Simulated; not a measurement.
Geometry relaxation of C9H21Ga (part 1 of 2)

System: C9H21Ga (Ga(nPr)3).
Method: RKS r2SCAN-D4/def2-SVP.

The geometry: GFN2-xTB start. Figures and captions count atoms from 1; the log counts them from 0 in places.

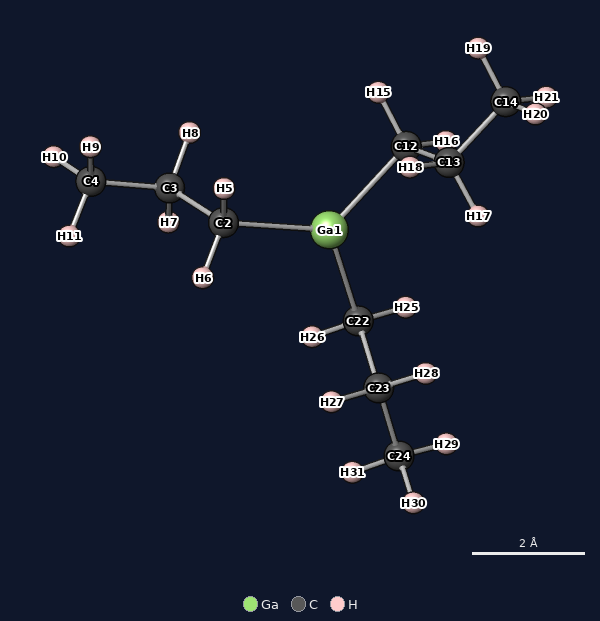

**Figure 1.** The input geometry (ball-and-stick view, seen at a tilt; atoms are numbered from 1 in the order of the input). Sticks mark near contacts.

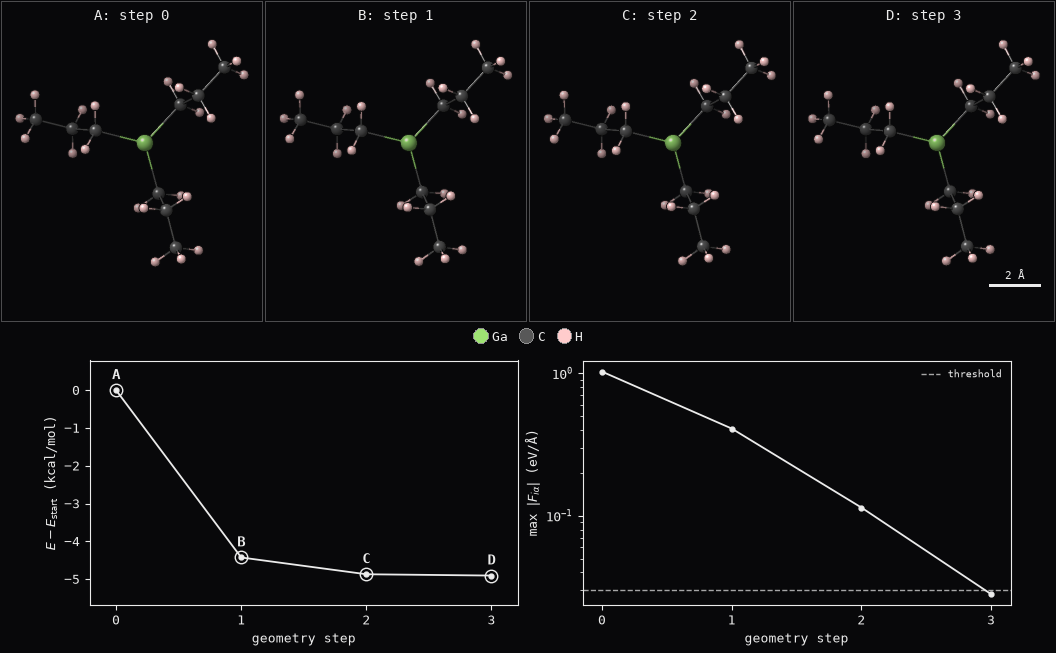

**Figure 2.** Frames of the relaxation (ball-and-stick view, seen at a tilt) above the curves, on which the letters mark them (the first geometry is step 0 here and step 1 in the log).

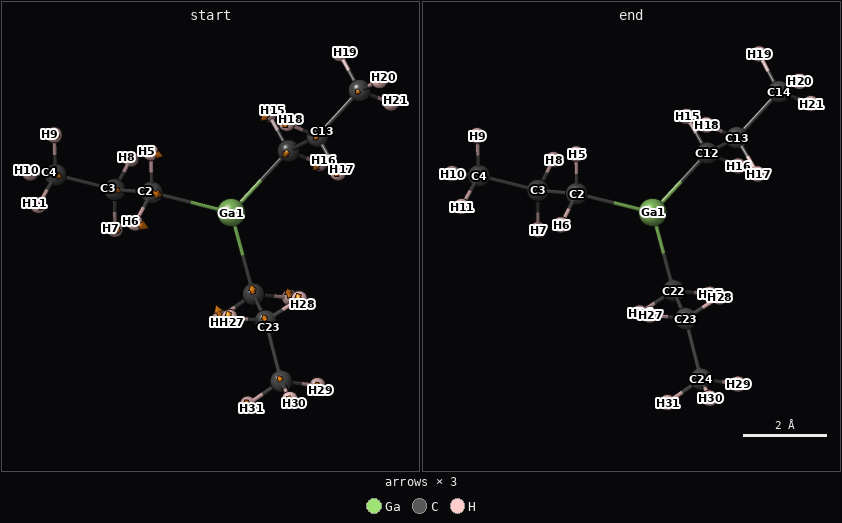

**Figure 3.** Before (left) and after (right) the relaxation, at one scale (ball-and-stick view, seen at a tilt). The orange arrows give the displacements, magnified 3 times. After 3 geometry steps the energy has fallen by 4.91 kcal/mol. Largest force component: 1 eV/Å at the start, 0.028 eV/Å at the end. The atom that moves furthest after the best rigid fit is H6 (0.13 Å). By element the largest moves are H 0.13 Å, C 0.10 Å, Ga 0.02 Å. Distances before and after: Ga1–C12 2.073 → 1.985 Å, Ga1–C2 2.073 → 1.986 Å, C14–H19 1.088 → 1.103 Å, C12–H15 1.098 → 1.106 Å. (Atoms are counted from 1 in the order of the input.)

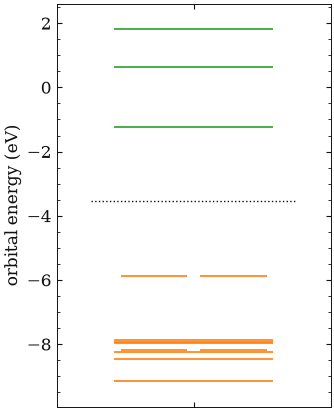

**Figure 4.** Orbital energies near the frontier; the dotted line parts filled from empty levels, and levels within 0.02 eV of each other stand side by side. Highest filled −5.86 eV, lowest empty −1.23 eV, 4.63 eV apart.

These pictures come from the run below.

### The input
```yaml
crystal:
  periodic: [false, false, false]
  atoms:
    - {symbol: Ga, position_ang: [-0.056880, 0.049630, 0.337260]}
    - {symbol: C, position_ang: [2.015200, 0.048050, 0.288490]}
    - {symbol: C, position_ang: [2.575930, -0.078450, 1.712160]}
    - {symbol: C, position_ang: [4.101420, -0.080870, 1.728460]}
    - {symbol: H, position_ang: [2.392150, 0.973760, -0.164810]}
    - {symbol: H, position_ang: [2.396570, -0.781980, -0.319740]}
    - {symbol: H, position_ang: [2.209730, -1.005830, 2.167810]}
    - {symbol: H, position_ang: [2.210510, 0.754090, 2.324860]}
    - {symbol: H, position_ang: [4.487850, 0.841790, 1.299420]}
    - {symbol: H, position_ang: [4.475760, -0.169580, 2.746510]}
    - {symbol: H, position_ang: [4.486920, -0.915980, 1.146480]}
    - {symbol: C, position_ang: [-1.083410, 1.851010, 0.345480]}
    - {symbol: C, position_ang: [-1.331500, 2.340040, -1.088420]}
    - {symbol: C, position_ang: [-2.075980, 3.671490, -1.114190]}
    - {symbol: H, position_ang: [-0.512930, 2.615890, 0.888420]}
    - {symbol: H, position_ang: [-2.046790, 1.747020, 0.860420]}
    - {symbol: H, position_ang: [-1.914760, 1.590720, -1.635970]}
    - {symbol: H, position_ang: [-0.372690, 2.451670, -1.607720]}
    - {symbol: H, position_ang: [-1.505140, 4.436750, -0.591700]}
    - {symbol: H, position_ang: [-2.238560, 4.003230, -2.138000]}
    - {symbol: H, position_ang: [-3.044040, 3.574570, -0.626570]}
    - {symbol: C, position_ang: [-1.093520, -1.746920, 0.342510]}
    - {symbol: C, position_ang: [-1.191320, -2.331420, -1.073360]}
    - {symbol: C, position_ang: [-1.932220, -3.665220, -1.087330]}
    - {symbol: H, position_ang: [-2.105150, -1.602280, 0.743100]}
    - {symbol: H, position_ang: [-0.595650, -2.477260, 0.993090]}
    - {symbol: H, position_ang: [-0.184190, -2.473970, -1.481740]}
    - {symbol: H, position_ang: [-1.712590, -1.623420, -1.727850]}
    - {symbol: H, position_ang: [-2.943640, -3.541880, -0.704480]}
    - {symbol: H, position_ang: [-1.993870, -4.061690, -2.099110]}
    - {symbol: H, position_ang: [-1.417210, -4.392980, -0.463480]}
basis:
  gaussian: {orbitals: def2-SVP}
hamiltonian: {xc: r2scan, dispersion: d4}
scf: {lower_state_search: "off"}
output: {orbitals: {seedname: orbitals}}
relax: {f_tol: 0.03, max_steps: 70}
```

Command:
```bash
dft run in.yaml --threads 4 --pin off --events-out ev --progress --plain --max-ram 6963MiB
```

### Log
```
Functional definition: r2SCAN
  name "r2SCAN"
  cite "Furness, Kaplan, Ning, Perdew & Sun, J. Phys. Chem. Lett. 11, 8208 (2020) doi:10.1021/acs.jpclett.0c02405"
  cite "Furness, Kaplan, Ning, Perdew & Sun, J. Phys. Chem. Lett. 11, 9248 (2020) doi:10.1021/acs.jpclett.0c03077"
  parent r2scan
  parameter k0 = 0.174
  parameter k1 = 0.065
  parameter a1 = 4.9479
  exchange = r2scan_x(k0 = k0, k1 = k1, a1 = a1)
  correlation = r2scan_c
these checks for a lower state are left out or cut short: stability, starts, cluster_reference, orbital_swaps, neighbouring_geometries, increment
2995 factors; their error is unknown
mean field evaluation 1: about -62003.9803 eV, gradient 1.1e2 eV
mean field evaluation 2: about -61961.0145 eV, gradient 1.7e2 eV
mean field evaluation 4: about -62033.8233 eV, gradient 8.9e0 eV
mean field evaluation 8: about -62033.9647 eV, gradient 5.6e-1 eV
mean field evaluation 16: about -62033.8285 eV, gradient 1.2e-3 eV
mean field -62033.82848546 eV, -2279.7011488016 hartree, gradient 9.5e-6 eV, S^2 0.000000; 0 other end points of the search recorded, 0 dependent functions left out
the calculation of the forces begins
reference -62033.82850343 eV, -2279.7011494618 hartree; 53, 53 occupied and 210, 210 virtual orbitals, 2995 factors
relax step   1: F+E_penalty+E_count = -62034.02462131 eV  Δ(F+E_penalty+E_count) = +0.000e0 eV  max|allowed force component| = 1.027e0 eV/Å  Δτ_max = 0.0000 Å  (20 SCF iters, accepted)
these checks for a lower state are left out or cut short: stability, starts, cluster_reference, orbital_swaps, neighbouring_geometries, increment
2995 factors; their error is unknown
mean field -62034.01752630 eV, -2279.7080959243 hartree, gradient 2.2e-6 eV, S^2 0.000000; 0 other end points of the search recorded, 0 dependent functions left out
the calculation of the forces begins
reference -62034.01754425 eV, -2279.7080965837 hartree; 53, 53 occupied and 210, 210 virtual orbitals, 2995 factors
relax step   2: F+E_penalty+E_count = -62034.21663184 eV  Δ(F+E_penalty+E_count) = -1.920e-1 eV  max|allowed force component| = 4.093e-1 eV/Å  Δτ_max = 0.1082 Å  (19 SCF iters, accepted)
these checks for a lower state are left out or cut short: stability, starts, cluster_reference, orbital_swaps, neighbouring_geometries, increment
2995 factors; their error is unknown
mean field evaluation 32: about -62034.1557 eV, gradient 3.7e0 eV
mean field -62034.03514227 eV, -2279.7087432992 hartree, gradient 2.1e-6 eV, S^2 0.000000; 0 other end points of the search recorded, 0 dependent functions left out
the calculation of the forces begins
reference -62034.03516017 eV, -2279.7087439569 hartree; 53, 53 occupied and 210, 210 virtual orbitals, 2995 factors
relax step   3: F+E_penalty+E_count = -62034.23589569 eV  Δ(F+E_penalty+E_count) = -1.926e-2 eV  max|allowed force component| = 1.142e-1 eV/Å  Δτ_max = 0.0328 Å  (19 SCF iters, accepted)
these checks for a lower state are left out or cut short: stability, starts, cluster_reference, orbital_swaps, neighbouring_geometries, increment
2995 factors; their error is unknown
mean field -62034.03661718 eV, -2279.7087975012 hartree, gradient 2.0e-6 eV, S^2 0.000000; 0 other end points of the search recorded, 0 dependent functions left out
the calculation of the forces begins
reference -62034.03663507 eV, -2279.7087981587 hartree; 53, 53 occupied and 210, 210 virtual orbitals, 2995 factors
```

Timing: the r2SCAN-D4/def2-SVP relaxation behind this (31 atoms in its input) took 27 s of wall time on 4 threads of Arm Neoverse V2. The host was shared, so the time is rough. The program was a development build.
